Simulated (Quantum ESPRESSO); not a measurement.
## Run report: Cu, geometry relaxation (part 1 of 3)

The run: geometry relaxation of Cu (slab, 6 atoms in the cell). Method and program: Kohn-Sham DFT of a periodic cell, RPBE, GBRV 1.5 PBE, no spin polarisation (Quantum ESPRESSO 7.5).

The structure derives from an entry of the Crystallography Open Database.

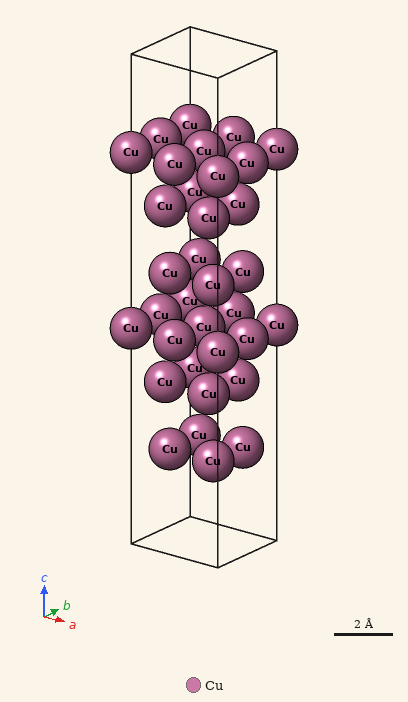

Fig. 1: The structure as given in the input (spheres-only view of the 2 × 2 repeat of the cell, with the vacuum cut short, seen slightly off an axis).

The input
```
&CONTROL
  calculation = 'relax'
  prefix = 'pwscf'
  outdir = './tmp'
  pseudo_dir = './pseudo'
  tprnfor = .true.
  disk_io = 'low'
  nstep = 40
  forc_conv_thr = 0.001
  etot_conv_thr = 0.0001
  max_seconds = 2720
/
&SYSTEM
  ibrav = 0
  nat = 6
  ntyp = 2
  ecutwfc = 50
  ecutrho = 250
  nbnd = 73
  input_dft = 'rpbe'
  occupations = 'smearing'
  smearing = 'gaussian'
  degauss = 0.00367493
/
&ELECTRONS
  conv_thr = 1.2d-07
  electron_maxstep = 150
  mixing_beta = 0.3
  mixing_mode = 'local-TF'
  tqr = .true.
/
&IONS
  upscale = 10
  ion_dynamics = 'bfgs'
/
ATOMIC_SPECIES
Cu    63.5460 cu_pbe_v1.2.uspp.F.UPF
Cu9   63.5460 cu_pbe_v1.2.uspp.F.UPF
CELL_PARAMETERS angstrom
   2.5561910140    0.0000000000    0.0000000000
  -1.2780955070    2.2137263550    0.0000000000
   0.0000000000    0.0000000000   25.4356061156
ATOMIC_POSITIONS crystal
Cu9    0.6666666667    0.3333333333    0.2948622481  0 0 0
Cu9    0.3333333333    0.6666666667    0.3769173488  0 0 0
Cu9    0.0000000000    0.0000000000    0.4589724496  0 0 0
Cu     0.6666666667    0.3333333333    0.5410275504
Cu     0.3333333333    0.6666666667    0.6230826512
Cu     0.0000000000    0.0000000000    0.7051377519
K_POINTS automatic
6 6 1 0 0 0
```

Launch command:
```bash
OMP_NUM_THREADS=1 mpirun -n 2 pw.x -nk 2 -in pw.in > pw.out
```

Output
```
This program is part of the open-source Quantum ESPRESSO suite
     for quantum simulation of materials; please cite
         "P. Giannozzi et al., J. Phys.:Condens. Matter 21 395502 (2009);
         "P. Giannozzi et al., J. Phys.:Condens. Matter 29 465901 (2017);
         "P. Giannozzi et al., J. Chem. Phys. 152 154105 (2020);
          URL
     in publications or presentations arising from this work. More details at

     IMPORTANT: XC functional enforced from input :
     Exchange-correlation= RPBE
                           (   1   4  44   4   0   0   0)
     Any further DFT definition will be discarded
     Please, verify this is what you really want

     Message from routine setup:
     using ibrav=0 with symmetry is DISCOURAGED, use correct ibrav instead

     K-points division:     npool     =       2
     Subspace diagonalization in iterative solution of the eigenvalue problem:
     a serial algorithm will be used

     G-vector sticks info
     --------------------
     sticks:   dense  smooth     PW     G-vecs:    dense   smooth      PW
     Sum         397     313     97                64621    46225    8077

     Using Slab Decomposition

     bravais-lattice index     =            0
     lattice parameter (alat)  =       4.8305  a.u.
     unit-cell volume          =     971.3057 (a.u.)^3
     number of atoms/cell      =            6
     number of atomic types    =            2
     number of electrons       =       114.00
     number of Kohn-Sham states=           73
     kinetic-energy cutoff     =      50.0000  Ry
     charge density cutoff     =     250.0000  Ry
     scf convergence threshold =      1.2E-07
     mixing beta               =       0.3000
     number of iterations used =            8  local-TF  mixing
     energy convergence thresh.=      1.0E-04
     force convergence thresh. =      1.0E-03
     Exchange-correlation= RPBE
                           (   1   4  44   4   0   0   0)
     nstep                     =           40

     celldm(1)=   4.830501  celldm(2)=   0.000000  celldm(3)=   0.000000
     celldm(4)=   0.000000  celldm(5)=   0.000000  celldm(6)=   0.000000

     crystal axes: (cart. coord. in units of alat)
               a(1) = (   1.000000   0.000000   0.000000 )
               a(2) = (  -0.500000   0.866025   0.000000 )
               a(3) = (   0.000000   0.000000   9.950589 )

     reciprocal axes: (cart. coord. in units 2 pi/alat)
               b(1) = (  1.000000  0.577350 -0.000000 )
               b(2) = (  0.000000  1.154701  0.000000 )
               b(3) = (  0.000000 -0.000000  0.100497 )

     PseudoPot. # 1 for Cu read from file:
     cu_pbe_v1.2.uspp.F.UPF
     Pseudo is Ultrasoft + core correction, Zval = 19.0
     Generated by new atomic code, or converted to UPF format
     Using radial grid of  867 points,  6 beta functions with:
                l(1) =   0
                l(2) =   0
                l(3) =   1
                l(4) =   1
                l(5) =   2
                l(6) =   2
     Q(r) pseudized with  8 coefficients,  rinner =    1.150   1.150   1.150
                                                       1.150   1.150

     PseudoPot. # 2 for Cu read from file:
     cu_pbe_v1.2.uspp.F.UPF
     Pseudo is Ultrasoft + core correction, Zval = 19.0
     Generated by new atomic code, or converted to UPF format
     Using radial grid of  867 points,  6 beta functions with:
                l(1) =   0
                l(2) =   0
                l(3) =   1
                l(4) =   1
                l(5) =   2
                l(6) =   2
     Q(r) pseudized with  8 coefficients,  rinner =    1.150   1.150   1.150
                                                       1.150   1.150

     atomic species   valence    mass     pseudopotential
     Cu               19.00    63.54600     Cu( 1.00)
     Cu9              19.00    63.54600     Cu( 1.00)

      6 Sym. Ops. (no inversion) found

   Cartesian axes

     site n.     atom                  positions (alat units)
         1        Cu9    tau(   1) = (   0.5000000   0.2886751   2.9340530  )
         2        Cu9    tau(   2) = (  -0.0000000   0.5773503   3.7505496  )
         3        Cu9    tau(   3) = (   0.0000000   0.0000000   4.5670462  )
         4        Cu     tau(   4) = (   0.5000000   0.2886751   5.3835428  )
         5        Cu     tau(   5) = (  -0.0000000   0.5773503   6.2000394  )
         6        Cu     tau(   6) = (   0.0000000   0.0000000   7.0165359  )

     number of k points=     7  Gaussian smearing, width (Ry)=  0.0037
                       cart. coord. in units 2pi/alat
        k(    1) = (   0.0000000   0.0000000   0.0000000), wk =   0.0555556
        k(    2) = (   0.0000000   0.1924501   0.0000000), wk =   0.3333333
        k(    3) = (   0.0000000   0.3849002   0.0000000), wk =   0.3333333
        k(    4) = (   0.0000000  -0.5773503   0.0000000), wk =   0.1666667
        k(    5) = (   0.1666667   0.2886751   0.0000000), wk =   0.3333333
        k(    6) = (   0.1666667   0.4811252   0.0000000), wk =   0.6666667
        k(    7) = (   0.3333333   0.5773503   0.0000000), wk =   0.1111111

     Dense  grid:    64621 G-vectors     FFT dimensions: (  25,  25, 243)

     Smooth grid:    46225 G-vectors     FFT dimensions: (  24,  24, 225)
     Real space treatment of Q(r)

     Check: negative core charge=   -0.000001

     Initializing real-space augmentation for DENSE grid
     Message from routine real_space_q:
     integrated real space q too different from target q
     Largest difference:   0.002282 for atom type # 1

     Initial potential from superposition of free atoms

     starting charge     108.0000, renormalised to     114.0000

     negative rho (up, down):  8.935E-04 0.000E+00
     Starting wfcs are   78 randomized atomic wfcs

     Self-consistent Calculation

     iteration #  1     ecut=    50.00 Ry     beta= 0.30
     Davidson diagonalization with overlap
     ethr =  1.00E-02,  avg # of iterations =  7.4

     negative rho (up, down):  4.627E-02 0.000E+00

     total energy              =   -2418.56930400 Ry
     estimated scf accuracy    <      70.07113446 Ry

     iteration #  2     ecut=    50.00 Ry     beta= 0.30
     Davidson diagonalization with overlap
     ethr =  1.00E-02,  avg # of iterations =  2.6

     negative rho (up, down):  4.067E-02 0.000E+00

     total energy              =   -2422.67244524 Ry
     estimated scf accuracy    <       2.30192432 Ry

     iteration #  3     ecut=    50.00 Ry     beta= 0.30
     Davidson diagonalization with overlap
     ethr =  2.02E-03,  avg # of iterations =  4.4

     negative rho (up, down):  1.921E-02 0.000E+00

     total energy              =   -2423.11507039 Ry
     estimated scf accuracy    <       0.16066295 Ry

     iteration #  4     ecut=    50.00 Ry     beta= 0.30
     Davidson diagonalization with overlap
     ethr =  1.41E-04,  avg # of iterations =  6.7

     negative rho (up, down):  7.365E-05 0.000E+00

     total energy              =   -2423.11716220 Ry
     estimated scf accuracy    <       0.13798852 Ry

     iteration #  5     ecut=    50.00 Ry     beta= 0.30
     Davidson diagonalization with overlap
     ethr =  1.21E-04,  avg # of iterations =  2.0

     total energy              =   -2423.11864634 Ry
     estimated scf accuracy    <       0.07933365 Ry

     iteration #  6     ecut=    50.00 Ry     beta= 0.30
     Davidson diagonalization with overlap
     ethr =  6.96E-05,  avg # of iterations =  2.4

     total energy              =   -2423.11803504 Ry
     estimated scf accuracy    <       0.05540572 Ry

     iteration #  7     ecut=    50.00 Ry     beta= 0.30
     Davidson diagonalization with overlap
     ethr =  4.86E-05,  avg # of iterations =  1.3

     total energy              =   -2423.11129867 Ry
     estimated scf accuracy    <       0.05245633 Ry

     iteration #  8     ecut=    50.00 Ry     beta= 0.30
     Davidson diagonalization with overlap
     ethr =  4.60E-05,  avg # of iterations =  2.7

     negative rho (up, down):  2.413E-03 0.000E+00

     total energy              =   -2423.09678929 Ry
     estimated scf accuracy    <       0.03928609 Ry

     iteration #  9     ecut=    50.00 Ry     beta= 0.30
     Davidson diagonalization with overlap
     ethr =  3.45E-05,  avg # of iterations =  6.6

     negative rho (up, down):  4.754E-04 0.000E+00

     total energy              =   -2423.09499113 Ry
     estimated scf accuracy    <       0.00965085 Ry

     iteration # 10     ecut=    50.00 Ry     beta= 0.30
     Davidson diagonalization with overlap
     ethr =  8.47E-06,  avg # of iterations =  8.7

     negative rho (up, down):  4.862E-04 0.000E+00

     total energy              =   -2423.09595407 Ry
     estimated scf accuracy    <       0.00469536 Ry

     iteration # 11     ecut=    50.00 Ry     beta= 0.30
     Davidson diagonalization with overlap
     ethr =  4.12E-06,  avg # of iterations =  6.0

     negative rho (up, down):  1.141E-03 0.000E+00

     total energy              =   -2423.09627293 Ry
     estimated scf accuracy    <       0.00068665 Ry

     iteration # 12     ecut=    50.00 Ry     beta= 0.30
     Davidson diagonalization with overlap
     ethr =  6.02E-07,  avg # of iterations =  5.3

     negative rho (up, down):  1.081E-03 0.000E+00

     total energy              =   -2423.09634422 Ry
     estimated scf accuracy    <       0.00021537 Ry

     iteration # 13     ecut=    50.00 Ry     beta= 0.30
     Davidson diagonalization with overlap
     ethr =  1.89E-07,  avg # of iterations =  1.1

     negative rho (up, down):  1.005E-03 0.000E+00

     total energy              =   -2423.09632985 Ry
     estimated scf accuracy    <       0.00022133 Ry

     iteration # 14     ecut=    50.00 Ry     beta= 0.30
     Davidson diagonalization with overlap
     ethr =  1.89E-07,  avg # of iterations =  1.1

     negative rho (up, down):  1.034E-03 0.000E+00

     total energy              =   -2423.09630179 Ry
     estimated scf accuracy    <       0.00015728 Ry

     iteration # 15     ecut=    50.00 Ry     beta= 0.30
     Davidson diagonalization with overlap
     ethr =  1.38E-07,  avg # of iterations =  2.9

     negative rho (up, down):  9.891E-04 0.000E+00

     total energy              =   -2423.09631905 Ry
     estimated scf accuracy    <       0.00000776 Ry

     iteration # 16     ecut=    50.00 Ry     beta= 0.30
     Davidson diagonalization with overlap
     ethr =  6.81E-09,  avg # of iterations =  2.0

     negative rho (up, down):  1.025E-03 0.000E+00

     total energy              =   -2423.09631728 Ry
     estimated scf accuracy    <       0.00000171 Ry

     iteration # 17     ecut=    50.00 Ry     beta= 0.30
     Davidson diagonalization with overlap
     ethr =  1.50E-09,  avg # of iterations =  1.6

     negative rho (up, down):  1.017E-03 0.000E+00

     total energy              =   -2423.09631761 Ry
     estimated scf accuracy    <       0.00000276 Ry

     iteration # 18     ecut=    50.00 Ry     beta= 0.30
     Davidson diagonalization with overlap
     ethr =  1.50E-09,  avg # of iterations =  1.6

     negative rho (up, down):  1.002E-03 0.000E+00

     total energy              =   -2423.09631661 Ry
     estimated scf accuracy    <       0.00000253 Ry

     iteration # 19     ecut=    50.00 Ry     beta= 0.30
     Davidson diagonalization with overlap
     ethr =  1.50E-09,  avg # of iterations =  1.9

     negative rho (up, down):  1.005E-03 0.000E+00

     total energy              =   -2423.09631583 Ry
     estimated scf accuracy    <       0.00000040 Ry

     iteration # 20     ecut=    50.00 Ry     beta= 0.30
     Davidson diagonalization with overlap
     ethr =  3.49E-10,  avg # of iterations =  2.0

     negative rho (up, down):  1.024E-03 0.000E+00

     End of self-consistent calculation

          k = 0.0000 0.0000 0.0000 (  5893 PWs)   bands (ev):

  -106.7811-106.7743-106.7525-106.7524-106.6624-106.6620 -64.2280 -64.1943
   -64.1601 -64.1401 -64.1118 -64.1118 -64.1039 -64.1039 -64.0840 -64.0840
   -64.0838 -64.0838 -64.0371 -64.0371 -64.0367 -64.0367 -63.9970 -63.9965
    -3.3812  -2.7726  -1.8101  -0.6265   0.3069   0.6674   2.6175   2.6384
     2.7758   2.7969   2.8161   2.8161   2.8627   2.8627   2.8942   2.8942
     2.9531   2.9531   2.9932   2.9932   3.0228   3.0228   3.3624   3.6267
     3.6267   3.6396   3.6396   3.7239   3.7239   3.8913   3.8913   4.0719
     4.0719   4.1803   4.1803   4.8045   5.3020   9.4261   9.6237  10.7154
    10.9389  12.6869  13.1815  15.4590  15.8872  18.8199  19.0644  22.6235
    22.6969

          k = 0.0000 0.1925 0.0000 (  5849 PWs)   bands (ev):

  -106.7783-106.7722-106.7503-106.7502-106.6601-106.6597 -64.2210 -64.1916
   -64.1619 -64.1436 -64.1301 -64.1217 -64.1178 -64.1087 -64.1045 -64.1036
   -64.0891 -64.0887 -64.0571 -64.0567 -64.0422 -64.0418 -63.9951 -63.9946
    -2.5043  -1.9191  -1.0004   0.1136   0.9422   1.1964   2.2642   2.4171
     2.4334   2.5536   2.6181   2.7321   2.8011   2.8244   2.9016   2.9742
     3.0093   3.0758   3.1045   3.1595   3.1827   3.2625   3.3012   3.3146
     3.3926   3.4733   3.5469   3.6338   3.7584   3.7760   3.9016   4.0838
     4.1854   4.2004   4.9095   6.1637   7.0816  10.2754  10.3129  11.5258
    11.6002  13.5163  13.9021  16.2729  16.6416  19.5827  19.8029  20.1963
    20.7346

          k = 0.0000 0.3849 0.0000 (  5798 PWs)   bands (ev):

  -106.7724-106.7684-106.7458-106.7457-106.6555-106.6551 -64.2075 -64.1925
   -64.1792 -64.1632 -64.1540 -64.1480 -64.1410 -64.1375 -64.1295 -64.1186
   -64.0993 -64.0986 -64.0959 -64.0955 -64.0523 -64.0519 -63.9916 -63.9911
    -0.2799   0.1089   0.6216   1.1187   1.5113   1.6889   1.7369   1.8898
     2.1078   2.3650   2.5760   2.6688   2.7810   2.8719   2.9479   2.9811
     3.1398   3.2332   3.3422   3.3959   3.5188   3.6480   3.8184   3.8331
     3.9073   3.9366   3.9418   3.9632   4.0125   4.0509   4.1134   4.1306
     4.2385   5.1204   6.5883   8.4199  10.1725  12.1014  12.6968  12.9246
    13.4803  13.8942  14.2252  14.7185  15.6570  16.0324  16.3875  17.2126
    18.6279

          k = 0.0000-0.5774 0.0000 (  5736 PWs)   bands (ev):

  -106.7692-106.7669-106.7436-106.7435-106.6532-106.6528 -64.2078 -64.2038
   -64.1827 -64.1818 -64.1619 -64.1571 -64.1561 -64.1463 -64.1353 -64.1236
   -64.1138 -64.1134 -64.1044 -64.1036 -64.0573 -64.0569 -63.9900 -63.9895
     0.8407   0.9986   1.1252   1.1956   1.4602   1.4616   1.4667   1.6423
     1.9151   2.3163   2.6062   2.7340   2.8457   2.8973   3.0633   3.1039
     3.3676   3.3793   3.7071   3.7301   3.9976   4.0080   4.1556   4.2140
     4.2365   4.2597   4.2828   4.3068   4.3351   4.3575   5.2346   5.9993
     6.5965   6.9560   7.1688   7.2592   9.8387  10.4271  11.1051  11.8249
    13.0376  13.6764  14.7726  15.1602  16.5480  16.6331  17.0857  17.1486
    17.7624

          k = 0.1667 0.2887 0.0000 (  5819 PWs)   bands (ev):

  -106.7739-106.7693-106.7469-106.7468-106.6567-106.6563 -64.2099 -64.1903
   -64.1706 -64.1526 -64.1500 -64.1420 -64.1334 -64.1284 -64.1246 -64.1187
   -64.1013 -64.1008 -64.0824 -64.0820 -64.0536 -64.0532 -63.9924 -63.9919
    -0.9051  -0.4112   0.3203   1.1257   1.6665   1.8872   2.0332   2.0858
     2.2152   2.3239   2.3403   2.4223   2.5593   2.5870   2.6753   2.7987
     2.8879   3.1211   3.1531   3.2575   3.3504   3.3959   3.5448   3.6829
     3.7141   3.7185   3.9008   3.9781   4.0071   4.0687   4.1055   4.1471
     4.2019   4.9275   6.1304   7.8150   9.3088  11.6871  11.9734  13.1065
    13.1478  15.1507  15.3339  16.7973  16.8277  17.3925  17.4690  17.9688
    18.1525

          k = 0.1667 0.4811 0.0000 (  5786 PWs)   bands (ev):

  -106.7692-106.7669-106.7436-106.7435-106.6533-106.6528 -64.2014 -64.1960
   -64.1829 -64.1720 -64.1583 -64.1559 -64.1489 -64.1459 -64.1417 -64.1311
   -64.1152 -64.1146 -64.1044 -64.1040 -64.0674 -64.0670 -63.9899 -63.9893
     1.0389   1.2249   1.2679   1.4360   1.6671   1.7008   1.8695   1.9316
     2.0909   2.2266   2.4577   2.5361   2.6199   2.7770   2.8849   2.9362
     3.0871   3.1565   3.2542   3.3512   3.4381   3.6509   3.7942   3.8248
     3.8834   3.9322   4.1224   4.1955   4.2418   4.3231   5.5560   5.7896
     6.3002   7.2824   8.6187   9.8266  10.7149  11.3275  11.9767  12.7797
    13.6936  14.5343  14.9087  15.0491  15.4014  15.5973  16.2665  16.5506
    16.5905

          k = 0.3333 0.5774 0.0000 (  5772 PWs)   bands (ev):

  -106.7668-106.7668-106.7424-106.7424-106.6521-106.6517 -64.1912 -64.1911
   -64.1824 -64.1738 -64.1604 -64.1604 -64.1509 -64.1441 -64.1411 -64.1411
   -64.1359 -64.1359 -64.0937 -64.0933 -64.0915 -64.0911 -63.9890 -63.9884
     1.8047   1.8138   1.8154   1.8741   1.9237   1.9258   1.9264   1.9445
     1.9452   2.1715   2.1718   2.5649   2.5829   2.5834   2.6519   2.9007
     2.9010   2.9402   2.9441   3.5167   3.5175   3.5267   3.6132   3.6147
     3.9666   3.9688   4.0603   4.1148   4.1177   4.1427   9.1691   9.1693
     9.1752   9.4951   9.4951  10.0026  10.1541  10.9778  10.9779  11.2786
    12.0411  12.0411  13.5384  13.5387  14.6666  15.6389  15.6390  15.8399
    17.4309

     the Fermi energy is     5.8048 ev

!    total energy              =   -2423.09631593 Ry
     estimated scf accuracy    <       0.00000005 Ry
     smearing contrib. (-TS)   =      -0.00062989 Ry
     internal energy E=F+TS    =   -2423.09568604 Ry
```

Run time: the RPBE relaxation behind this (6 atoms in its input) needed 2.4 min of wall time on 2 MPI ranks of Arm Neoverse V2. The host was shared with other jobs, which can slow a run.
